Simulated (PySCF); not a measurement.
## Run report: BSiH2Cl2, single-point calculation

- system: BSiH2Cl2, multiplicity 4, SMILES [SiH2]B(Cl)Cl
- method: RPA (PBE)/def2-SVP, UKS (PySCF 2.14.0)

The geometry is that of the parent species in another charge or spin state. The geometry comes from this level: GFN2-xTB.

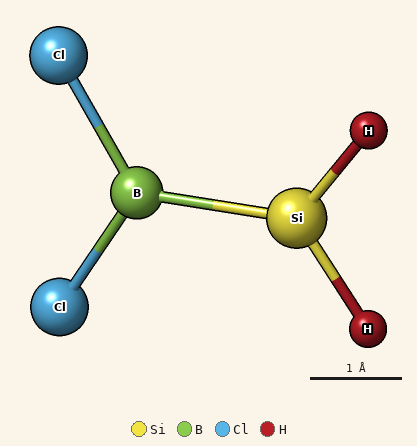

Fig. 1: The structure (ball-and-stick view, seen at a tilt). Bond lengths as drawn: B–Cl 1.76 Å, B–Si 1.90 Å and H–Si 1.46 Å.

## Results in brief

| quantity | value |
| --- | --- |
| outcome | converged |
| total energy | −1233.913691 hartree |
| SCF energy | −1234.806720 hartree |
| correlation energy | −0.763286 hartree |
| basis functions | 78 |
| ⟨S²⟩ | 3.756 |
| hardware | 1 thread of Arm Neoverse V1, 24 GiB of memory available, shared host |
| wall time | 31 s |
| peak memory | 0.41 GiB |

## Notes

Also noted for this run: the logged alpha LUMO, the gap or both are in doubt.

## Input (input.py)
```python
from pyscf import gto, dft
from pyscf.gw.urpa import URPA

mol = gto.Mole()
mol.atom = 'mol.xyz'
mol.charge = 0
mol.spin = 3
mol.max_memory = 1860
mol.verbose = 4
mol.basis = 'def2-svp'
mol.build()

calc0 = dft.UKS(mol)
calc0.xc = 'pbe'
calc0.grids.level = 4
calc0.conv_tol = 1e-12
calc0.kernel()

rpa = URPA(calc0, frozen=16)
rpa.kernel()
e_exx = calc0.to_hf().energy_tot(calc0.make_rdm1())
e_final = e_exx + rpa.e_corr
print('E(%s) = %.9f' % ('PBE', e_final))
```

## File mol.xyz
```
6
BCl2H2Si
Si    -0.277600     0.899120    -0.240490
B      0.260960    -0.855210     0.234790
Cl     0.075530    -1.470010     1.870910
Cl     0.980940    -1.942080    -0.950460
H     -0.162710     1.486720    -1.572240
H     -0.877120     1.881470     0.657500
```

Launched with:
```bash
OMP_NUM_THREADS=1 python input.py
```

## Output
```
PySCF version 2.14.0

[INPUT] num. atoms = 6
[INPUT] num. electrons = 55
[INPUT] charge = 0
[INPUT] spin (= nelec alpha-beta = 2S) = 3
[INPUT] symmetry False subgroup None
[INPUT] Mole.unit = angstrom
[INPUT] Symbol           X                Y                Z      unit          X                Y                Z       unit  Magmom
[INPUT]  1 Si    -0.277600000000   0.899120000000  -0.240490000000 AA   -0.524587972179   1.699090553119  -0.454460235697 Bohr   0.0
[INPUT]  2 B      0.260960000000  -0.855210000000   0.234790000000 AA    0.493142929466  -1.616112678989   0.443688796787 Bohr   0.0
[INPUT]  3 Cl     0.075530000000  -1.470010000000   1.870910000000 AA    0.142731014188  -2.777916300372   3.535507503710 Bohr   0.0
[INPUT]  4 Cl     0.980940000000  -1.942080000000  -0.950460000000 AA    1.853707944631  -3.669999311995  -1.796109092354 Bohr   0.0
[INPUT]  5 H     -0.162710000000   1.486720000000  -1.572240000000 AA   -0.307477337728   2.809493623913  -2.971103002086 Bohr   0.0
[INPUT]  6 H     -0.877120000000   1.881470000000   0.657500000000 AA   -1.657516578379   3.555463011585   1.242494926902 Bohr   0.0

nuclear repulsion = 221.575699355485
number of shells = 36
number of NR pGTOs = 146
number of NR cGTOs = 78
basis = def2-svp
ecp = {}

******** <class 'pyscf.dft.uks.UKS'> ********
method = UKS
initial guess = minao
damping factor = 0
level_shift factor = 0
DIIS = <class 'pyscf.scf.diis.CDIIS'>
diis_start_cycle = 1
diis_space = 8
diis_damp = 0
SCF conv_tol = 1e-12
SCF conv_tol_grad = None
SCF max_cycles = 50
direct_scf = True
direct_scf_tol = 1e-13
number electrons alpha = 29  beta = 26
XC library pyscf.dft.libxc version 7.0.0
    S. Lehtola, C. Steigemann, M. J.T. Oliveira, and M. A.L. Marques.,  SoftwareX 7, 1–5 (2018)
XC functionals = pbe
    J. P. Perdew, K. Burke, and M. Ernzerhof.,  Phys. Rev. Lett. 77, 3865 (1996)
    J. P. Perdew, K. Burke, and M. Ernzerhof.,  Phys. Rev. Lett. 78, 1396 (1997)
    J. P. Perdew, K. Burke, and M. Ernzerhof.,  Phys. Rev. Lett. 77, 3865 (1996)
    J. P. Perdew, K. Burke, and M. Ernzerhof.,  Phys. Rev. Lett. 78, 1396 (1997)
radial grids:
    Treutler-Ahlrichs [JCP 102, 346 (1995); DOI:10.1063/1.469408] (M4) radial grids

becke partition: Becke, JCP 88, 2547 (1988); DOI:10.1063/1.454033
pruning grids: <function nwchem_prune>
grids dens level: 4
symmetrized grids: False
atomic radii adjust function: <function treutler_atomic_radii_adjust>
small_rho_cutoff = 0
Set gradient conv threshold to 1e-06
tot grids = 145824
init E= -1235.23087950493
  alpha nocc = 29  HOMO = -0.0801772873252307  LUMO = -0.0331282390200731
  beta  nocc = 26  HOMO = -0.328642529207329  LUMO = -0.319113433122942

WARN: HOMO -0.0801772873252307 >= LUMO -0.319113433122942

cycle= 1 E= -1234.79467910353  delta_E= 0.436  |g|= 0.128  |ddm|= 2.22
  alpha nocc = 29  HOMO = -0.0519192162283897  LUMO = 0.0129546479019981
  beta  nocc = 26  HOMO = -0.273244670998893  LUMO = -0.258108468105701

WARN: HOMO -0.0519192162283897 >= LUMO -0.258108468105701

cycle= 2 E= -1234.79368749148  delta_E= 0.000992  |g|= 0.141  |ddm|= 0.362
  alpha nocc = 29  HOMO = -0.0780089262583123  LUMO = -0.00223938713284877
  beta  nocc = 26  HOMO = -0.27949783237456  LUMO = -0.271628646671021

WARN: HOMO -0.0780089262583123 >= LUMO -0.271628646671021

cycle= 3 E= -1234.80113558276  delta_E= -0.00745  |g|= 0.0847  |ddm|= 0.294
  alpha nocc = 29  HOMO = -0.0749833177633858  LUMO = 0.00168717680246511
  beta  nocc = 26  HOMO = -0.285806607114209  LUMO = -0.269715051883822

WARN: HOMO -0.0749833177633858 >= LUMO -0.269715051883822

cycle= 4 E= -1234.79575903733  delta_E= 0.00538  |g|= 0.107  |ddm|= 0.436
  alpha nocc = 29  HOMO = -0.0744517732813659  LUMO = 0.00234534156821109
  beta  nocc = 26  HOMO = -0.285962054668189  LUMO = -0.270556157617643

WARN: HOMO -0.0744517732813659 >= LUMO -0.270556157617643

cycle= 5 E= -1234.8061245957  delta_E= -0.0104  |g|= 0.0271  |ddm|= 0.322
  alpha nocc = 29  HOMO = -0.0759977487811199  LUMO = 0.000167144992727408
  beta  nocc = 26  HOMO = -0.283209846303568  LUMO = -0.270681497351766

WARN: HOMO -0.0759977487811199 >= LUMO -0.270681497351766

cycle= 6 E= -1234.80668157711  delta_E= -0.000557  |g|= 0.006  |ddm|= 0.0585
  alpha nocc = 29  HOMO = -0.0761264732430673  LUMO = 0.000427221215375084
  beta  nocc = 26  HOMO = -0.283759278219935  LUMO = -0.270725150121395

WARN: HOMO -0.0761264732430673 >= LUMO -0.270725150121395

cycle= 7 E= -1234.80671775074  delta_E= -3.62e-05  |g|= 0.00162  |ddm|= 0.0161
  alpha nocc = 29  HOMO = -0.0759348177392112  LUMO = 0.000567375559613392
  beta  nocc = 26  HOMO = -0.283411741612409  LUMO = -0.270394293140705

WARN: HOMO -0.0759348177392112 >= LUMO -0.270394293140705

cycle= 8 E= -1234.80672022685  delta_E= -2.48e-06  |g|= 0.00039  |ddm|= 0.0035
  alpha nocc = 29  HOMO = -0.0760013912941315  LUMO = 0.00051458465436216
  beta  nocc = 26  HOMO = -0.283452193362408  LUMO = -0.270445812730782

WARN: HOMO -0.0760013912941315 >= LUMO -0.270445812730782

cycle= 9 E= -1234.80672033827  delta_E= -1.11e-07  |g|= 0.000122  |ddm|= 0.000758
  alpha nocc = 29  HOMO = -0.0760004929832703  LUMO = 0.000520417772666981
  beta  nocc = 26  HOMO = -0.283444750762295  LUMO = -0.270437564345344

WARN: HOMO -0.0760004929832703 >= LUMO -0.270437564345344

cycle= 10 E= -1234.806720351  delta_E= -1.27e-08  |g|= 3.63e-05  |ddm|= 0.000298
  alpha nocc = 29  HOMO = -0.0760000078640211  LUMO = 0.000521079024481619
  beta  nocc = 26  HOMO = -0.283448009219253  LUMO = -0.270438277948812

WARN: HOMO -0.0760000078640211 >= LUMO -0.270438277948812

cycle= 11 E= -1234.80672035205  delta_E= -1.04e-09  |g|= 7.04e-06  |ddm|= 7.36e-05
  alpha nocc = 29  HOMO = -0.0759998595725584  LUMO = 0.000521522254977924
  beta  nocc = 26  HOMO = -0.283447812638457  LUMO = -0.270438475285603

WARN: HOMO -0.0759998595725584 >= LUMO -0.270438475285603

cycle= 12 E= -1234.80672035208  delta_E= -3.75e-11  |g|= 3.75e-06  |ddm|= 2.76e-05
  alpha nocc = 29  HOMO = -0.0760000670634144  LUMO = 0.000521468947769943
  beta  nocc = 26  HOMO = -0.283447818117708  LUMO = -0.270438577392711

WARN: HOMO -0.0760000670634144 >= LUMO -0.270438577392711

cycle= 13 E= -1234.80672035209  delta_E= -8.87e-12  |g|= 2.66e-06  |ddm|= 1.04e-05
  alpha nocc = 29  HOMO = -0.0759999543074854  LUMO = 0.000521507151649114
  beta  nocc = 26  HOMO = -0.283447834536982  LUMO = -0.270438569472529

WARN: HOMO -0.0759999543074854 >= LUMO -0.270438569472529

cycle= 14 E= -1234.8067203521  delta_E= -5.46e-12  |g|= 1.4e-06  |ddm|= 1.03e-05
  alpha nocc = 29  HOMO = -0.0759999553479886  LUMO = 0.000521512177891204
  beta  nocc = 26  HOMO = -0.283447837878458  LUMO = -0.270438571334509

WARN: HOMO -0.0759999553479886 >= LUMO -0.270438571334509

cycle= 15 E= -1234.8067203521  delta_E= -1.36e-12  |g|= 2.07e-07  |ddm|= 3.39e-06
  alpha nocc = 29  HOMO = -0.0759999557226934  LUMO = 0.000521521545105763
  beta  nocc = 26  HOMO = -0.283447873510358  LUMO = -0.270438588242019

WARN: HOMO -0.0759999557226934 >= LUMO -0.270438588242019

cycle= 16 E= -1234.8067203521  delta_E= -4.55e-12  |g|= 1.05e-07  |ddm|= 5.2e-07
  alpha nocc = 29  HOMO = -0.0759999507993663  LUMO = 0.000521522923353501
  beta  nocc = 26  HOMO = -0.283447854977038  LUMO = -0.270438577398122

WARN: HOMO -0.0759999507993663 >= LUMO -0.270438577398122

cycle= 17 E= -1234.8067203521  delta_E= 1.59e-12  |g|= 3.48e-08  |ddm|= 2.34e-07
  alpha nocc = 29  HOMO = -0.075999952732849  LUMO = 0.000521521200602226
  beta  nocc = 26  HOMO = -0.283447856203583  LUMO = -0.270438579721877

WARN: HOMO -0.075999952732849 >= LUMO -0.270438579721877

cycle= 18 E= -1234.8067203521  delta_E= 6.14e-12  |g|= 1.99e-08  |ddm|= 4.87e-08
  alpha nocc = 29  HOMO = -0.0759999528027309  LUMO = 0.000521521233171729
  beta  nocc = 26  HOMO = -0.283447857186887  LUMO = -0.270438580303553

WARN: HOMO -0.0759999528027309 >= LUMO -0.270438580303553

cycle= 19 E= -1234.8067203521  delta_E= -1.82e-12  |g|= 1.59e-08  |ddm|= 3.78e-08
  alpha nocc = 29  HOMO = -0.0759999530305202  LUMO = 0.000521521266425129
  beta  nocc = 26  HOMO = -0.28344785702762  LUMO = -0.270438580352402

WARN: HOMO -0.0759999530305202 >= LUMO -0.270438580352402

cycle= 20 E= -1234.8067203521  delta_E= -9.09e-13  |g|= 1.3e-08  |ddm|= 1.14e-08
  alpha nocc = 29  HOMO = -0.0759999525258923  LUMO = 0.000521522422778364
  beta  nocc = 26  HOMO = -0.283447861499586  LUMO = -0.270438582258515
```

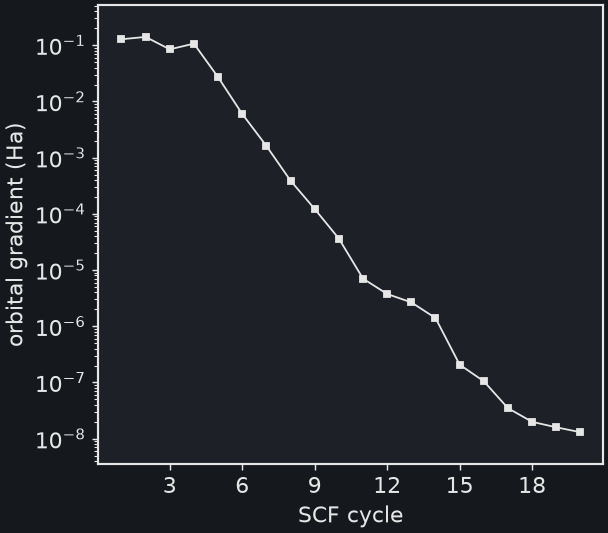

Fig. 2: Convergence of the self-consistent field: orbital gradient against the SCF cycle. The residual falls almost steadily, with no more than small rises.

```
WARN: HOMO -0.0759999525258923 >= LUMO -0.270438582258515

Extra cycle  E= -1234.8067203521  delta_E= 1.14e-12  |g|= 3.57e-08  |ddm|= 1.12e-07
converged SCF energy = -1234.8067203521  <S^2> = 3.7560798  2S+1 = 4.0030387

******** <class 'pyscf.gw.urpa.URPA'> ********
nocc = (np.int64(13), np.int64(10)), nmo = (62, 62)
frozen orbitals 16
mem_avail = 1655.18  mem_blk = 0.05  auxlen = 262

******** <class 'pyscf.df.df.DF'> ********
auxbasis = auxmol.basis = {'B': 'def2-svp-ri', 'Cl': 'def2-svp-ri', 'H': 'def2-svp-ri', 'Si': 'def2-svp-ri'}
Lowest orbital energy difference: ( 5.6826e-02,  1.3009e-02)
E(URPA) = -1233.10948680893  E_corr = -0.76328562333152  E_hf = -1232.3462011856
E(PBE) = -1233.913691478
```
